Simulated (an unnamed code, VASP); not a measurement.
# BiPbIO2: VASP beside the unnamed code, part 2 of 3

Aim: how closely do two programs agree when they are given the same cell, functional and k mesh?

VASP 6.6.1 and the unnamed code.

So far. Step 2 (VASP: band structure, LDA): The run ends at a pressure of -5.62 GPa, with forces up to 0.59 eV/Å.

## 4. Differences

Known differences besides the PAW data sets themselves: the two LDA forms differ slightly; the data sets hold 58 valence electrons in the unnamed code (default PAW (the set named soft_2) files) and 48 in VASP; the cutoff is 420 eV in the unnamed code and 460 eV in VASP; the unnamed code makes its cores anew for this functional, VASP keeps those of its LDA data sets. Total energies have different zeros and are not compared.

Both answers:

```csv
quantity,unnamed code,VASP,difference
pressure (GPa),-5.56,-5.62,+0.07
gap over the path points (eV),1.678,1.668,+0.010
```

Forces (eV/Å; atoms numbered as in POSCAR):

```csv
atom,"unnamed code x, y, z","VASP x, y, z"
Bi1,"0.000, 0.000, -0.633","0.000, 0.000, -0.556"
Pb2,"0.000, 0.000, 0.637","0.000, 0.000, 0.592"
I3,"0.000, 0.000, -0.093","0.000, 0.000, -0.094"
O4,"0.000, 0.000, 0.044","0.000, 0.000, 0.029"
O5,"0.000, 0.000, 0.044","0.000, 0.000, 0.029"
```

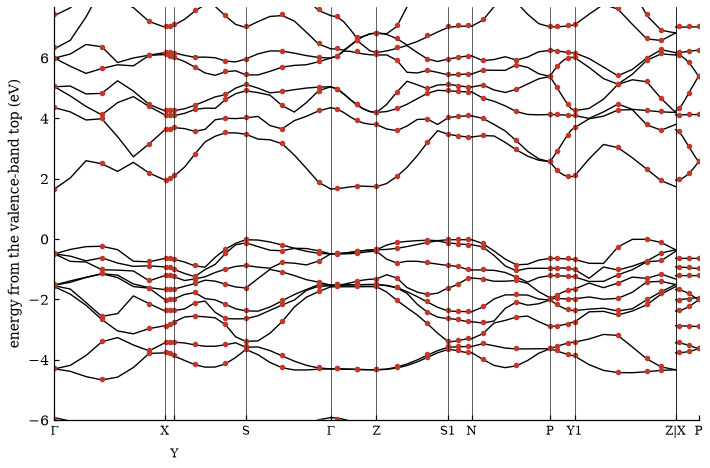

Bands from VASP (lines) and levels from the unnamed code (dots). Dots without a line are higher empty bands that the VASP plot leaves out.

Levels at points of the path, from each program's valence-band top (eV; 4 filled, then empty):

```csv
k (reciprocal lattice),unnamed code,VASP
0.000 0.000 0.000,-1.50 -0.48 -0.47 -0.47 1.68 4.38 5.07,-1.52 -0.48 -0.48 -0.48 1.67 4.36 5.05
0.000 0.000 0.214,-1.12 -0.99 -0.61 -0.23 2.52 4.00 4.14,-1.14 -1.01 -0.61 -0.23 2.50 4.00 4.12
0.000 0.000 0.429,-1.60 -1.35 -0.87 -0.72 2.21 3.17 4.42,-1.60 -1.37 -0.88 -0.74 2.20 3.16 4.40
-0.006 0.006 0.500,-1.65 -1.18 -0.91 -0.61 1.98 3.65 4.13,-1.67 -1.21 -0.92 -0.63 1.97 3.63 4.12
-0.025 0.025 0.500,-1.65 -1.19 -0.93 -0.62 2.02 3.67 4.12,-1.66 -1.22 -0.94 -0.64 2.01 3.66 4.12
-0.043 0.043 0.500,-1.63 -1.22 -0.99 -0.65 2.12 3.71 4.11,-1.65 -1.25 -1.00 -0.67 2.10 3.70 4.10
-0.108 0.108 0.435,-1.45 -1.30 -1.22 -0.86 2.83 3.59 4.31,-1.47 -1.31 -1.24 -0.88 2.82 3.58 4.30
-0.206 0.206 0.337,-1.48 -0.98 -0.46 -0.33 3.54 4.02 4.64,-1.49 -0.99 -0.47 -0.33 3.53 4.01 4.63
-0.272 0.272 0.272,-1.60 -0.86 -0.12 0.00 3.49 4.04 4.93,-1.61 -0.87 -0.12 -0.01 3.48 4.03 4.92
-0.155 0.155 0.155,-1.07 -0.76 -0.38 -0.18 3.18 3.67 4.45,-1.08 -0.77 -0.38 -0.19 3.17 3.66 4.43
```

The forces differ by 24 meV/Å r.m.s., which is 11.2 % of the r.m.s. force of 0.21 eV/Å (both taken over all components). Among the levels compared (up to four filled and three empty ones at each point), filled levels agree within 25 meV and empty ones within 17 meV. The unnamed code's pressure holds a Pulay correction of 0.31 GPa; VASP's holds none.

## 5. Looking for the cause

The difference is large enough to ask for its cause, so further runs change the set-up of one program at a time, as the table lists.

```csv
run,r.m.s. force difference (% of the r.m.s. force)
as above,11
"cores kept as stored, as VASP does, whose cores stay as stored",11
The unnamed code's larger PAW set (cutoff 900 eV),10
norm-conserving potentials (cutoff 1143 eV),15
```

Wall times of the further runs, in the table's order: the unnamed code 15 s, the unnamed code 52 s and the unnamed code 51 s, on 2 threads of Arm Neoverse V2, shared host.

## 6. The unnamed code: band structure, r2SCAN

Levels along a path test the potential and the projectors away from the mesh points.

input.yaml

```yaml
crystal:
  lattice:
    - [-2.036731, 2.036731, 6.94164]
    - [2.036731, -2.036731, 6.94164]
    - [2.036731, 2.036731, -6.94164]
  atoms:
    - { symbol: Bi, position: [0.334222, 0.334222, 0.0] }
    - { symbol: Pb, position: [0.659568, 0.659568, 0.0] }
    - { symbol: I, position: [0.993347, 0.993347, 0.0] }
    - { symbol: O, position: [0.256431, 0.756431, 0.5] }
    - { symbol: O, position: [0.756431, 0.256431, 0.5] }
hamiltonian:
  xc: r2scan
  pseudopotentials: { kind: paw }
kpoints:
  mp_grid: { grid: [8, 8, 8] }
  band_path:
    path:
      - [0.0, 0.0, 0.0]
      - [0.0, 0.0, 0.21429]
      - [0.0, 0.0, 0.42857]
      - [-0.00615, 0.00615, 0.5]
      - [-0.0246, 0.0246, 0.5]
      - [-0.04304, 0.04304, 0.5]
      - [-0.10832, 0.10832, 0.43472]
      - [-0.20624, 0.20624, 0.3368]
      - [-0.27152, 0.27152, 0.27152]
      - [-0.15516, 0.15516, 0.15516]
      - [-0.03879, 0.03879, 0.03879]
      - [0.07143, 0.07143, -0.07143]
      - [0.28571, 0.28571, -0.28571]
      - [0.5, 0.5, -0.5]
      - [0.43472, 0.56528, -0.43472]
      - [0.3368, 0.6632, -0.3368]
      - [0.27152, 0.72848, -0.27152]
      - [0.15516, 0.63056, -0.15516]
      - [0.03879, 0.53264, -0.03879]
      - [0.03571, 0.46429, 0.03571]
      - [0.14286, 0.35714, 0.14286]
      - [0.25, 0.25, 0.25]
      - [0.32143, 0.32143, 0.16627]
      - [0.42857, 0.42857, 0.04068]
      - [0.5, 0.5, -0.04304]
      - [0.5, 0.5, -0.23888]
      - [0.5, 0.5, -0.36944]
      - [0.5, 0.5, -0.43472]
      - [0.03571, 0.03571, 0.46429]
      - [0.14286, 0.14286, 0.35714]
      - [0.25, 0.25, 0.25]
    npoints: 1
scf:
  occupations: { method: gaussian, width: 0.03 }
  n_extra_bands: 8
output:
  forces: true
  stress: true
  eigenvalues: true
  write_density: true
  write_potential: true
  elf: true
  volumetric_format: npy
```

Run with:

```
> dft run input.yaml --threads 2 --pin off --max-ram 4608MiB --backend cpu --events-out ev --progress --plain --runs-dir out
```

Numbers of over 12 decimals in the logs are rounded to 6 here.

Output:

```text
[...]
Crystal: 5 atoms, lattice volume = 115.183 Å³
Basis set: ecut = 500 eV, 2953 PW (Γ), FFT grids on a1−a2, a2, a1+a3, exchange–correlation on 180×240×120 points (64 copies of the dense FFT grid, shifted against one another)
Bands: 37, of which v1, the nominal top of the filled ones, is band 29 counted from 1 (28 counted from 0)
Symmetry: 8 space group operations
[...]
k-point 0: bands = [... 25 lower, 6.1280, 7.1739, 7.1739, 7.2907, 9.8508, 12.6370, 13.3469, 13.3469, ... 4 higher]
  k-point 1: bands = [... 25 lower, 6.3492, 6.9535, 6.9659, 7.4601, 10.6181, 12.4019, 12.6729, 13.2078, ... 4 higher]
  k-point 2: bands = [... 25 lower, 6.4989, 6.5566, 7.0039, 7.4355, 10.5225, 11.9786, 12.5566, 13.4271, ... 4 higher]
  k-point 58: bands = [... 25 lower, 6.3909, 7.2980, 7.2980, 7.3255, 9.9772, 12.0910, 12.4736, 12.4736, ... 4 higher]
[key lines of the parts left out:]
SCF converged after 7 iterations
Free energy (F): -32997.910681 eV
Fermi energy:    8.784537 eV
P = ⅓ Tr σ = -2.1545 GPa (-21.545 kbar)
```

It took 38 s on 2 threads of Arm Neoverse V2, shared host; peak memory 0.81 GiB; 76 s of CPU time.

## 7. VASP: band structure, r2SCAN

The same cell, functional, mesh and smearing now go to VASP, with its own data sets and cutoff.

INCAR

```
SYSTEM = BiPbIO2
PREC = Accurate
ENCUT = 460
EDIFF = 1E-06
NELM = 100
ISMEAR = 0
SIGMA = 0.03
LREAL = .FALSE.
ALGO = Normal
METAGGA = R2SCAN
LASPH = .TRUE.
NBANDS = 39
LORBIT = 11
LWAVE = .FALSE.
LCHARG = .FALSE.
KPAR = 4
```

POSCAR

```
BiPbIO2
1.0
   -2.0367310000      2.0367310000      6.9416400000
    2.0367310000     -2.0367310000      6.9416400000
    2.0367310000      2.0367310000     -6.9416400000
Bi Pb I O
1 1 1 2
Direct
    0.3342220000      0.3342220000      0.0000000000
    0.6595680000      0.6595680000      0.0000000000
    0.9933470000      0.9933470000      0.0000000000
    0.2564310000      0.7564310000      0.5000000000
    0.7564310000      0.2564310000      0.5000000000
```

KPOINTS

```
Automatic mesh
0
Gamma
8 8 8
0 0 0
```

KPOINTS_OPT

```
Line mode
8
Line-mode
Reciprocal
  0.00000000   0.00000000   0.00000000 GAMMA
  0.00000000   0.00000000   0.50000000 X

  0.00000000   0.00000000   0.50000000 X
 -0.04304405   0.04304405   0.50000000 Y

 -0.04304405   0.04304405   0.50000000 Y
 -0.27152203   0.27152203   0.27152203 S

 -0.27152203   0.27152203   0.27152203 S
  0.00000000   0.00000000   0.00000000 GAMMA

  0.00000000   0.00000000   0.00000000 GAMMA
  0.50000000   0.50000000  -0.50000000 Z

  0.50000000   0.50000000  -0.50000000 Z
  0.27152203   0.72847797  -0.27152203 S1

  0.27152203   0.72847797  -0.27152203 S1
  0.00000000   0.50000000   0.00000000 N

  0.00000000   0.50000000   0.00000000 N
  0.25000000   0.25000000   0.25000000 P

  0.25000000   0.25000000   0.25000000 P
  0.50000000   0.50000000  -0.04304405 Y1

  0.50000000   0.50000000  -0.04304405 Y1
  0.50000000   0.50000000  -0.50000000 Z

  0.00000000   0.00000000   0.50000000 X
  0.25000000   0.25000000   0.25000000 P
```

The projector-augmented-wave data sets are Bi_d, Pb_d, I and O (PBE family, release 64).

Run with:

```
> mpirun -np 4 vasp_std
```

Output:

```text
[banner, memory and clock lines left out]
running    4 mpi-ranks, on    1 nodes
[...]
|                                                                             |
|               ----> ADVICE to this user running VASP <----                  |
|                                                                             |
|     You enforced a specific xc type in the INCAR file but a different       |
|     [... a line on the potential file left out ...]
|     I HOPE YOU KNOW WHAT YOU ARE DOING!                                     |
|                                                                             |

 LDA part: xc-table for (None), standard interpolation
 POSCAR, INCAR and KPOINTS ok, starting setup
[...]
entering main loop
       N       E                     dE             d eps       ncg     rms          rms(c)
DAV:   1     0.385868177928E+03    0.38587E+03   -0.20980E+04  4602   0.125E+03
DAV:   2    -0.103175256585E+03   -0.48904E+03   -0.45224E+03  4695   0.385E+02
[...]
DAV:  14    -0.157341835411E+03   -0.97537E-05   -0.15612E-05  5863   0.336E-02    0.126E-02
DAV:  15    -0.157341835412E+03   -0.15070E-08   -0.27507E-06  4943   0.108E-02
   1 F= -.15734184E+03 E0= -.15734184E+03  d E =-.273591E-27
 Start KPOINTS_OPT (optional k-point list driver)
k-point batch [1-59\88]
       N       E                     dE             ncg
DAV:   1     0.124035360320E+05   -0.42107E+05     4609
DAV:   2    -0.159311804275E+05   -0.28335E+05     4680
DAV:   3    -0.198254055684E+05   -0.38942E+04     5684
DAV:   4    -0.200091142979E+05   -0.18371E+03     5502
[...]
DAV:   8    -0.200171146263E+05   -0.91644E-04     6078
DAV:   9    -0.200171146282E+05   -0.19101E-05     3467
DAV:  10    -0.200171146288E+05   -0.58208E-06     3526
k-point batch [60-88\88]
       N       E                     dE             ncg
DAV:   1     0.271384627821E+05   -0.34417E+05     2262
DAV:   2     0.132693164278E+05   -0.13869E+05     2374
DAV:   3     0.114421957477E+05   -0.18271E+04     2756
DAV:   4     0.113595944042E+05   -0.82601E+02     2759
DAV:   5     0.113561213943E+05   -0.34730E+01     3282
DAV:   6     0.113560363615E+05   -0.85033E-01     3078
DAV:   7     0.113560347059E+05   -0.16555E-02     3258
DAV:   8     0.113560346574E+05   -0.48486E-04     3007
DAV:   9     0.113560346566E+05   -0.88199E-06     1723
```

From OUTCAR (step 7):

```text
  Total       -1.6584521     -1.6584521     -1.2083255      0.0000000      0.0000000      0.0000000
  in kB      -23.0687520    -23.0687520    -16.8075770      0.0000000      0.0000000      0.0000000
  external PRESSURE =     -20.9816937 kB  Pullay stress =       0.0000000 kB

 POSITION                                       TOTAL-FORCE (eV/Angst)
 -----------------------------------------------------------------------------------
      0.00000      0.00000      4.64010        -0.000000     -0.000000     -0.474133
      0.00000      0.00000      9.15697         0.000000      0.000000      0.387956
      0.00000      0.00000     13.79091         0.000000      0.000000     -0.056180
      2.03673     -0.00000      3.56010         0.000000      0.000000      0.071179
     -0.00000      2.03673      3.56010         0.000000      0.000000      0.071179
 -----------------------------------------------------------------------------------
    total drift:                                0.000001      0.000001     -0.000771

  FREE ENERGIE OF THE ION-ELECTRON SYSTEM (eV)
  ---------------------------------------------------
  free  energy   TOTEN  =      -157.3418354124 eV

  energy  without entropy=     -157.3418354124  energy(sigma->0) =     -157.34183541

[... 2 parts as in an earlier step ...]

[... 1 further part left out ...]
[key lines of the parts left out:]
E-fermi :   4.6641
```

The run ends at a pressure of -2.10 GPa, with forces up to 0.47 eV/Å.

## 8. Differences

What differs besides the data sets and the points named for the pairs above, as far as they apply: VASP keeps PBE cores, the unnamed code makes them for the functional; the cutoff is 500 eV in the unnamed code and 460 eV in VASP. Total energies have different zeros and are not compared.

Compared:

```csv
quantity,unnamed code,VASP,difference
pressure (GPa),-2.15,-2.10,-0.06
gap over the path points (eV),2.135,2.124,+0.011
```

Forces (eV/Å; atoms numbered as in POSCAR):

```csv
atom,"unnamed code x, y, z","VASP x, y, z"
Bi1,"0.000, 0.000, -0.572","0.000, 0.000, -0.474"
Pb2,"0.000, 0.000, 0.453","0.000, 0.000, 0.388"
I3,"0.000, 0.000, -0.057","0.000, 0.000, -0.056"
O4,"0.000, 0.000, 0.088","0.000, 0.000, 0.071"
O5,"0.000, 0.000, 0.088","0.000, 0.000, 0.071"
```

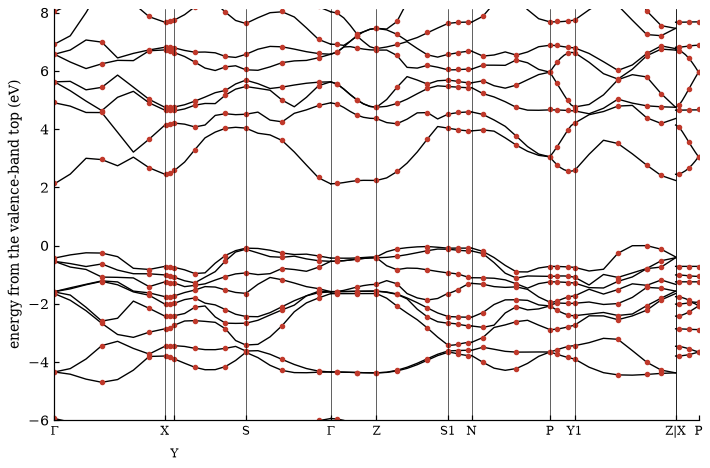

Bands from VASP (lines) and levels from the unnamed code (dots). Dots without a line are higher empty bands that the VASP plot leaves out.

Levels at points of the path, from each program's valence-band top (eV; 4 filled, then empty):

```csv
k (reciprocal lattice),unnamed code,VASP
0.000 0.000 0.000,-1.59 -0.54 -0.54 -0.42 2.13 4.92 5.63,-1.58 -0.54 -0.54 -0.43 2.12 4.91 5.63
0.000 0.000 0.214,-1.22 -1.08 -0.63 -0.26 2.96 4.59 4.64,-1.21 -1.08 -0.63 -0.26 2.96 4.57 4.64
0.000 0.000 0.429,-1.62 -1.42 -0.97 -0.83 2.68 3.66 4.91,-1.62 -1.41 -0.97 -0.82 2.67 3.66 4.90
-0.006 0.006 0.500,-1.76 -1.25 -1.01 -0.72 2.46 4.15 4.67,-1.75 -1.24 -1.01 -0.71 2.45 4.14 4.65
-0.025 0.025 0.500,-1.75 -1.27 -1.04 -0.73 2.50 4.17 4.66,-1.75 -1.26 -1.03 -0.72 2.50 4.17 4.64
-0.043 0.043 0.500,-1.73 -1.30 -1.09 -0.76 2.58 4.21 4.64,-1.73 -1.29 -1.09 -0.75 2.58 4.21 4.63
-0.108 0.108 0.435,-1.53 -1.37 -1.28 -0.97 3.30 4.08 4.83,-1.53 -1.36 -1.28 -0.96 3.29 4.08 4.82
-0.206 0.206 0.337,-1.53 -1.07 -0.53 -0.34 4.04 4.54 5.18,-1.52 -1.06 -0.53 -0.34 4.03 4.53 5.17
-0.272 0.272 0.272,-1.65 -0.94 -0.13 -0.09 4.04 4.53 5.47,-1.64 -0.94 -0.12 -0.09 4.04 4.51 5.47
-0.155 0.155 0.155,-1.18 -0.79 -0.41 -0.26 3.62 4.26 5.01,-1.17 -0.78 -0.40 -0.25 3.61 4.25 5.00
```

The forces differ by 31 meV/Å r.m.s., which is 19.2 % of the r.m.s. force of 0.16 eV/Å (both taken over all components). Among the levels compared (up to four filled and three empty ones at each point), filled levels agree within 11 meV and empty ones within 23 meV. The unnamed code's pressure holds a Pulay correction of 0.04 GPa; VASP's holds none.

## 9. Further runs

The difference is large enough to ask for its cause, so further runs change the set-up of one program at a time, as the table lists.

```csv
run,r.m.s. force difference (meV/Å)
as above,31
"cores kept as stored, as VASP does",30
The unnamed code's larger PAW set (cutoff 900 eV),30
norm-conserving potentials (cutoff 1290 eV),35
```

Wall times of the further runs, in the table's order: the unnamed code 33 s, the unnamed code 93 s and the unnamed code 2.8 min, on 2 threads of Arm Neoverse V2, shared host.

## 10. The unnamed code: band structure, LDA, spin-orbit coupling

The same path points are solved in both programs, so levels can be compared one by one.

Changes to input.yaml since step 6:

```diff
@@ -12,6 +12,9 @@
 hamiltonian:
-  xc: r2scan
-  pseudopotentials: { kind: paw }
+  xc: lda
+  pseudopotentials: { kind: paw_fr }
+magnetization:
+  noncollinear: true
+  spin_orbit: true
 kpoints:
-  mp_grid: { grid: [8, 8, 8] }
+  mp_grid: { grid: [6, 6, 6] }
   band_path:
@@ -32,2 +35,3 @@
       - [0.5, 0.5, -0.5]
+      - [0.46736, 0.53264, -0.46736]
       - [0.43472, 0.56528, -0.43472]
@@ -44,3 +48,2 @@
       - [0.5, 0.5, -0.23888]
-      - [0.5, 0.5, -0.36944]
       - [0.5, 0.5, -0.43472]
@@ -52,3 +55,3 @@
   occupations: { method: gaussian, width: 0.03 }
-  n_extra_bands: 8
+  n_extra_bands: 16
 output:
@@ -57,5 +60 @@
   eigenvalues: true
-  write_density: true
-  write_potential: true
-  elf: true
-  volumetric_format: npy
```

Run with:

```
> dft run input.yaml --threads 2 --pin off --max-ram 4608MiB --backend cpu --events-out ev --progress --plain --runs-dir out
```

Output:

```text
[...]
non-collinear run that drives no moment, with spin-orbit: no starting moment large enough to seed its density (crystal.atoms[].spin), no starting occupations that ask for one, no magnetisation constraint and no magnetic field, so the semilocal B_xc is pinned to zero
Crystal: 5 atoms, lattice volume = 115.183 Å³
[...]
k-point 1: bands = [... 54 lower, 7.0480, 7.0656, 7.3280, 7.4120, 9.3093, 10.5277, 10.5972, 11.2437, ... 12 higher]
  k-point 2: bands = [... 54 lower, 6.6246, 6.8463, 6.8864, 7.1607, 9.4195, 9.9534, 10.3160, 10.4265, ... 12 higher]
  k-point 29: bands = [... 54 lower, 7.3330, 7.3330, 7.5795, 7.5795, 8.9594, 8.9594, 10.9147, 10.9147, ... 12 higher]
[key lines of the parts left out:]
SCF converged after 9 iterations
Magnetization: |M| = 0.0000 μB,  M = (+0.0000, +0.0000, +0.0000) μB
Free energy (F): -32233.979798 eV
Fermi energy:    8.342341 eV
P = ⅓ Tr σ = -5.3348 GPa (-53.348 kbar)
```

It took 63 s on 2 threads; peak memory 1 GiB; 2.1 min of CPU time.

## 11. VASP: band structure, LDA, spin-orbit coupling

The same cell, functional (in two slightly different forms), mesh and smearing now go to VASP, with its own data sets and cutoff.

Changes to INCAR since step 7:

```diff
@@ -9,5 +9,9 @@
 ALGO = Normal
-METAGGA = R2SCAN
+GGA = CA
+LNONCOLLINEAR = .TRUE.
+MAGMOM = 0 0 0 0 0 0 0 0 0 0 0 0 0 0 0
+NBANDS = 60
+GGA_COMPAT = .FALSE.
 LASPH = .TRUE.
-NBANDS = 39
+LSORBIT = .TRUE.
 LORBIT = 11
```

POSCAR is that of step 7.

KPOINTS

```
Automatic mesh
0
Gamma
6 6 6
0 0 0
```

KPOINTS_OPT is that of step 7.

Potentials, in the order of the species: Bi_d, Pb_d, I and O (LDA family, release 64).

Run with:

```
> mpirun -np 4 vasp_ncl
```

Output:

```text
[... set-up lines as in an earlier step ...]
 entering main loop
       N       E                     dE             d eps       ncg     rms          rms(c)
DAV:   1     0.570810829150E+03    0.57081E+03   -0.20894E+04  5760   0.161E+03
DAV:   2     0.680665676024E+02   -0.50274E+03   -0.47834E+03  6032   0.462E+02
DAV:   3    -0.255111586111E+02   -0.93578E+02   -0.89120E+02  7156   0.218E+02
DAV:   4    -0.326214207121E+02   -0.71103E+01   -0.69727E+01  7208   0.618E+01
[...]
DAV:  14    -0.287647244353E+02    0.82199E-05   -0.40579E-05  8872   0.888E-02    0.953E-03
DAV:  15    -0.287647245662E+02   -0.13095E-06   -0.18848E-05  6632   0.321E-02    0.353E-03
DAV:  16    -0.287647245244E+02    0.41809E-07   -0.90411E-07  4544   0.859E-03
   1 F= -.28764725E+02 E0= -.28764725E+02  d E =-.139595E-21  mag=    -0.0000     0.0000     0.0000
 Start KPOINTS_OPT (optional k-point list driver)
k-point batch [1-48\88]
       N       E                     dE             ncg
DAV:   1     0.128377233356E+05   -0.26113E+05     5768
DAV:   2    -0.106224408631E+05   -0.23460E+05     5960
DAV:   3    -0.149302009561E+05   -0.43078E+04     7060
DAV:   4    -0.152798896245E+05   -0.34969E+03     7332
[...]
DAV:   9    -0.152954810447E+05   -0.31819E-04     6788
DAV:  10    -0.152954810467E+05   -0.20090E-05     4776
DAV:  11    -0.152954810471E+05   -0.36507E-06     4096
k-point batch [49-88\88]
       N       E                     dE             ncg
DAV:   1     0.155101941994E+05   -0.41153E+05     4800
DAV:   2    -0.393708640777E+04   -0.19447E+05     5000
DAV:   3    -0.742977534265E+04   -0.34927E+04     5840
DAV:   4    -0.770665109948E+04   -0.27688E+03     6164
[...]
DAV:   9    -0.771953796650E+04   -0.25665E-04     5384
DAV:  10    -0.771953796833E+04   -0.18285E-05     4048
DAV:  11    -0.771953796862E+04   -0.29036E-06     3424
```

(Part 2 of 3 ends here.)

[Lines on the potential files, build, host, timing and source positions are cut from VASP's logs without a mark.]

[Logs are printed without paths, hosts, clocks, repeated set-up lines and the standing remarks that a program may print on its own settings, such as how far it seeks lower states.]

[Hosts, paths, dates, database ids (printed as entryN), source tags and the programs' standing remarks are cut or masked in the printed files.]
